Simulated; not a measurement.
# LiPS3 (C2/m): least direct gap against volume

The cell of LiPS3 (C2/m) is scaled evenly and the response computed anew at each volume, on one mesh. The atoms keep their fractional positions.

Cell: a, b, c = 6.570, 6.570, 6.525 Å (primitive vectors), 10 atoms.

Method: r2SCAN, independent particles, k-mesh 4×4×4 with interpolation inside its cells, Gaussian parameter 0.1 eV.

Launch of the response step: `dft run input.yaml --threads 4 --pin off --max-ram 8192MiB --backend cpu --events-out ev --progress --plain --runs-dir out`. The series took 22.5 min in all, on 4 threads of Intel(R) Xeon(R) Processor @ 2.50GHz (Skylake/Cascade Lake) (shared host).

| V/V₀ | V (Å³, primitive cell) | least direct gap (eV) |
| --- | --- | --- |
| 0.94 | 194.29 | 2.738 |
| 0.96 | 198.42 | 2.680 |
| 0.98 | 202.56 | 2.621 |
| 1.00 | 206.69 | 2.560 |
| 1.02 | 210.82 | 2.499 |
| 1.04 | 214.96 | 2.437 |
| 1.06 | 219.09 | ? |

For small changes the quantity should be close to linear in ln V.

Working, on the rows shown:

| x = ln(V/V₀) | y = least direct gap |
| --- | --- |
| -0.0618754 | 2.738 |
| -0.040822 | 2.68 |
| -0.0202027 | 2.621 |
| 0 | 2.56 |
| 0.0198026 | 2.499 |
| 0.0392207 | 2.437 |

Means: x̄ = -0.010646, ȳ = 2.5892. Σ(x − x̄)(y − ȳ) = -0.02131, Σ(x − x̄)² = 0.007154. Slope = -0.02131 / 0.007154 = -2.979; intercept = ȳ − slope · x̄ = 2.5574. The line misses the rows shown by at most 0.0038 eV.

Question: Fill in the last column of the withheld row.

Answer: At x = 0.058269 the line gives y = 2.3838 eV. The run gave 2.374 eV, so the extrapolation is off by 0.0098 eV, 3 % of the range in the table.

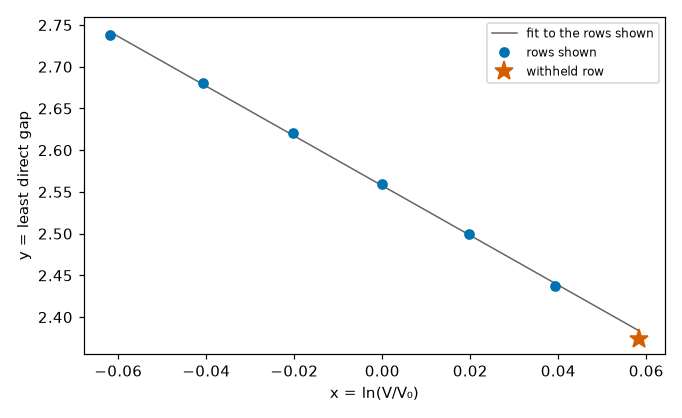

Between the rows on either side of x = 0 the slope is (2.499 − 2.621) / (0.019803 − (-0.020203)) = -3.05. That is a volume deformation potential of -3.0 eV: the least direct gap on this mesh widens by 30 meV for each per cent of compression. r2SCAN gaps are as a rule too small.
